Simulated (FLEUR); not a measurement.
**Yb: 5 runs along one coordinate**

System: Yb (P6₃/mmc, 2 atoms in the cell).
Method: Kohn-Sham DFT of a periodic cell, AM05, all-electron, spin-polarised (FLEUR MaX-R8.1 (later development tree)).

The 5 runs differ only in the geometry, by an even scaling of the cell at fixed fractional positions. The structure derives from an entry of the Crystallography Open Database.

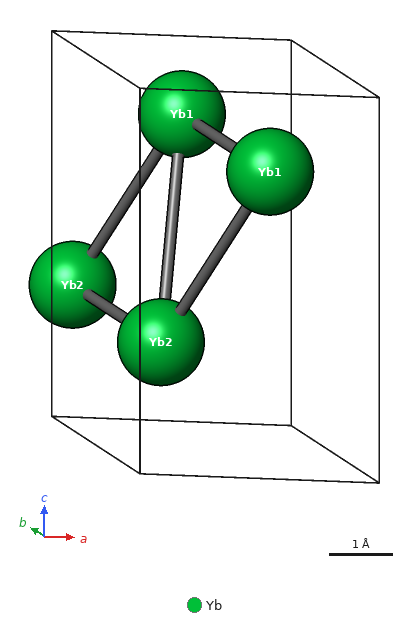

Figure 1. The structure of run 3 (ball-and-stick view of the cell of the calculation, repeated 1 × 2 × 1, seen slightly off an axis; atoms are numbered from 1 in the order of the input).

## Input of run 3
```
<?xml version="1.0" encoding="UTF-8" standalone="no"?>
<fleurInput fleurInputVersion="0.39">
   <comment>
      Yb                                                                                                  
   </comment>
   <calculationSetup>
      <cutoffs Kmax="4.1" Gmax="12.7" GmaxXC="12.7" numbands="0"/>
      <scfLoop itmax="60" minDistance="0.00001" maxIterBroyd="15" imix="Anderson" alpha="0.05" precondParam="0.0" spinf="2.0" sdNocoIR="T"/>
      <coreElectrons ctail="T" frcor="F" kcrel="0" coretail_lmax="0"/>
      <xcFunctional name="LibXC" relativisticCorrections="F">
         <LibXCName exchange="gga_x_am05" correlation="gga_c_am05"/>
      </xcFunctional>
      <magnetism jspins="2"/>
      <soc l_soc="F" theta="0.0" phi="0.0" spav="F"/>
      <expertModes spex="0" secvar="F"/>
      <geometryOptimization l_f="F" forcealpha="1.0" forcemix="BFGS" epsdisp="0.00001" epsforce="0.00001"/>
      <ldaU l_linMix="F" mixParam="0.05" spinf="1.0"/>
   </calculationSetup>
   <cell>
      <bzIntegration valenceElectrons="48.0" mode="hist" fermiSmearingEnergy="0.00183747">
         <kPointListSelection listName="default-1"/>
         <!-- k-points included here -->
         <xi:include xmlns:xi="http://www.w3.org/2001/XInclude" href="kpts.xml"> </xi:include>
      </bzIntegration>
      <!-- symmetry operations included here -->
      <xi:include xmlns:xi="http://www.w3.org/2001/XInclude" href="sym.xml"> </xi:include>
      <bulkLattice scale="1.0">
         <bravaisMatrix>
            <row-1>    7.3319483908355396     0.0000000000000000     0.0000000000000000</row-1>
            <row-2>   -3.6659741954177698     6.3496535656182953     0.0000000000000000</row-2>
            <row-3>    0.0000000000000000     0.0000000000000000    12.0676020590831392</row-3>
         </bravaisMatrix>
      </bulkLattice>
   </cell>
   <atomSpecies>
      <species name="Ytterbium 1.000" element="Yb" atomicNumber="70">
         <mtSphere radius="2.66" gridPoints="879" logIncrement="0.015"/>
         <atomicCutoffs lmax="11" lnonsphr="8"/>
         <electronConfig flipSpins="F">
            <coreConfig>(1s1/2) (2s1/2) (2p1/2) (2p3/2) (3s1/2) (3p1/2) (3p3/2) (4s1/2) (3d3/2) (3d5/2) (4p1/2) (4p3/2) (4d3/2) (4d5/2)</coreConfig>
            <valenceConfig>(5s1/2) (5p1/2) (5p3/2) (6s1/2) (4f5/2) (4f7/2)</valenceConfig>
         </electronConfig>
         <energyParameters s="6" p="5" d="5" f="4"/>
         <lo type="SCLO" l="0" n="5" eDeriv="0"/>
         <lo type="HELO" l="1" n="6" eDeriv="0"/>
         <lo type="HELO" l="1" n="6" eDeriv="1"/>
         <lo type="SCLO" l="2" n="5" eDeriv="2"/>
         <lo type="SCLO" l="3" n="4" eDeriv="2"/>
      </species>
   </atomSpecies>
   <atomGroups>
      <atomGroup species="Ytterbium 1.000">
         <relPos label="                   1">-1.000/3.000 1.000/3.000 -1.000/4.000</relPos>
         <relPos label="                   2">1.000/3.000 -1.000/3.000 1.000/4.000</relPos>
         <force calculate="T" relaxXYZ="TTT"/>
      </atomGroup>
   </atomGroups>
   <output dos="F" band="F" slice="F">
      <checks vchk="F" cdinf="F"/>
      <bandDOS minEnergy="-.5*Htr" maxEnergy="0.5*Htr" sigma="0.015" storeEVData="T"/>
      <vacuumDOS vacdos="F" integ="F" star="F" nstars="0" locx1="0.0" locy1="0.0" locx2="0.0" locy2="0.0" nstm="0" tworkf="0.0"/>
      <unfoldingBand unfoldBand="F" supercellX="1" supercellY="1" supercellZ="1"/>
      <plotting iplot="0" polar="F">
         <plot TwoD="T" vec1="  1.0  0.0  0.0" vec2="  0.0  1.0  0.0" vec3="  0.0  0.0  1.0" zero="  0.0  0.0  0.0" file="plot"/>
      </plotting>
      <chargeDensitySlicing numkpt="0" minEigenval="0.0" maxEigenval="0.0" nnne="0" pallst="F"/>
      <specialOutput eonly="F"/>
      <moessbauerParams electricFieldGradient="T" isomerShift="T" coreHyperfine="T" valenceHyperfine="T"/>
      <magneticCircularDichroism mcd="F" energyLo="-10.0" energyUp="0.0"/>
   </output>
  <!-- We include the file relax.xml here to enable relaxations (see documentation) -->
  <xi:include xmlns:xi="http://www.w3.org/2001/XInclude" href="relax.xml"> <xi:fallback/> </xi:include>
</fleurInput>
```

Run 2 has the same physical settings and fractional positions; its lattice vectors (Å) are:
```
   3.827462    0.000000    0.000000
  -1.913731    3.314680    0.000000
   0.000000    0.000000    6.299593
```

## Results, with one run withheld

```csv
run,volume per atom (Å³),"free energy per atom, from the lowest run given (meV)"
1,39.128,0.00
2,39.961,?
3,41.626,38.11
4,43.291,67.34
5,44.123,83.12
```

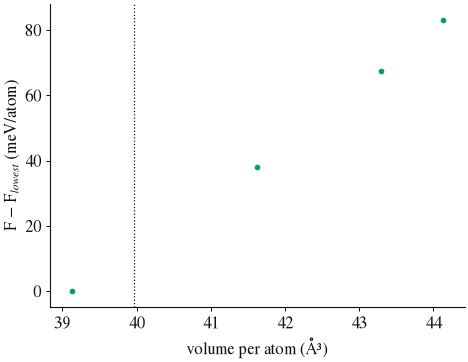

Figure 2. Free energy per atom of the runs given; the dotted line marks run 2.

Fit the runs given and predict run 2.

A quadratic polynomial in V^(−2/3) (the Birch–Murnaghan form), fitted to the 4 runs given, misses them by at most 0.10 meV per atom. With x = V^(−2/3) − 0.08280 Å⁻², it reads F = 43.926 − 13061 x + 5.0032e+05 x² (meV per atom). At run 2 it gives 11.75 meV per atom, and the run itself gives 11.77. The fit has no minimum inside this range.

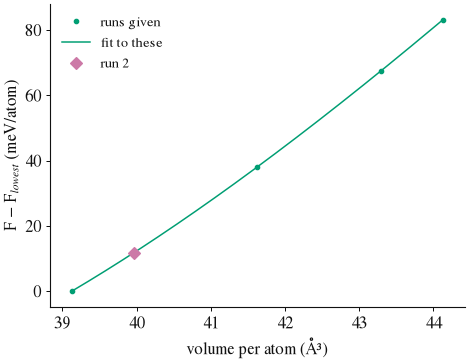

Figure 3. The fit and the withheld run.

## Output (run 2)
```
Welcome to FLEUR        (www.flapw.de)
      MaX-Release 8.1          (www.max-centre.eu)
 func_ids         135         120         135         120
The functional 'Armiento & Mattsson 05' is an exchange functional, it belongs to the 'GGA' family and is defined in the reference(s):
[1] R. Armiento and A. E. Mattsson.,  Phys. Rev. B 72, 085108 (2005)
[2] A. E. Mattsson, R. Armiento, J. Paier, G. Kresse, J. M. Wills, and T. R. Mattsson.,  J. Chem. Phys. 128, 084714 (2008)
The functional 'Armiento & Mattsson 05' is a correlation functional, it belongs to the 'GGA' family and is defined in the reference(s):
[1] R. Armiento and A. E. Mattsson.,  Phys. Rev. B 72, 085108 (2005)
[2] A. E. Mattsson, R. Armiento, J. Paier, G. Kresse, J. M. Wills, and T. R. Mattsson.,  J. Chem. Phys. 128, 084714 (2008)
 Using same functional for VXC and EXC

 ========== k-point set info ==========
 Selected k-point list: default-1
 k-point list type: mesh
 8 x 8 x 4
 Number of k points: 30

 ------------Calculation Setup---------------------------
 Number of MPI-tasks      :            1
 Number of PE/node        :            1
 Number of OMP-threads    :            1
 Most efficient MPI parallelization for:
           1           2           3           5           6          10          15          30
 Additional eigenvalue parallelization possible
 Number of basis functions:          722
 Approximate size of matrices (H+S) per k-point:         0.008 GB
 --------------------------------------------------------

 Iteration:     1   Distance:      75.96342597 me/bohr^3

 Iteration:     2   Distance:      14.24599497 me/bohr^3

 Iteration:     3   Distance:      11.19078599 me/bohr^3

 Iteration:     4   Distance:      41.96101319 me/bohr^3

 Iteration:     5   Distance:      13.85486005 me/bohr^3

 Iteration:     6   Distance:       9.87876915 me/bohr^3

 Iteration:     7   Distance:      10.45918223 me/bohr^3

 Iteration:     8   Distance:       7.37830968 me/bohr^3

 Iteration:     9   Distance:       6.77555991 me/bohr^3

 Iteration:    10   Distance:       5.30576604 me/bohr^3

 Iteration:    11   Distance:       4.45911639 me/bohr^3

 Iteration:    12   Distance:       2.95808365 me/bohr^3

 Iteration:    13   Distance:       3.15533858 me/bohr^3

 Iteration:    14   Distance:       3.17682997 me/bohr^3

 Iteration:    15   Distance:       1.16975929 me/bohr^3

 Iteration:    16   Distance:       0.22812831 me/bohr^3

 Iteration:    17   Distance:       0.14823395 me/bohr^3

 Iteration:    18   Distance:       0.13873632 me/bohr^3

 Iteration:    19   Distance:       0.18592747 me/bohr^3

 Iteration:    20   Distance:       0.05162707 me/bohr^3

 Iteration:    21   Distance:       0.02557573 me/bohr^3

 Iteration:    22   Distance:       0.00472991 me/bohr^3

 Iteration:    23   Distance:       0.01411871 me/bohr^3

 Iteration:    24   Distance:       0.00293943 me/bohr^3

 Iteration:    25   Distance:       0.00243670 me/bohr^3

 Iteration:    26   Distance:       0.00050996 me/bohr^3

 Iteration:    27   Distance:       0.00050972 me/bohr^3

 Iteration:    28   Distance:       0.00013447 me/bohr^3

 Iteration:    29   Distance:       0.00012209 me/bohr^3

 Iteration:    30   Distance:       0.00004683 me/bohr^3

 Iteration:    31   Distance:       0.00003902 me/bohr^3

 Iteration:    32   Distance:       0.00000919 me/bohr^3

 ********************************************************************
 Run finished successfully
 Stop message:
   all done
 ********************************************************************
```

Wall-clock times with 2 atoms in the input: AM05 band structure, 3.9 min; AM05 equation of state (4 runs), 3.5 to 5.2 min each. They ran on one thread of Intel Xeon Platinum 8375C (Ice Lake). Launch command of the longest: `inpgen -f crystal.txt -profile fastHighL; fleur_MPI -warn_only`. This isn't a like-for-like benchmark. The hosts were shared with other jobs, which can slow a run.
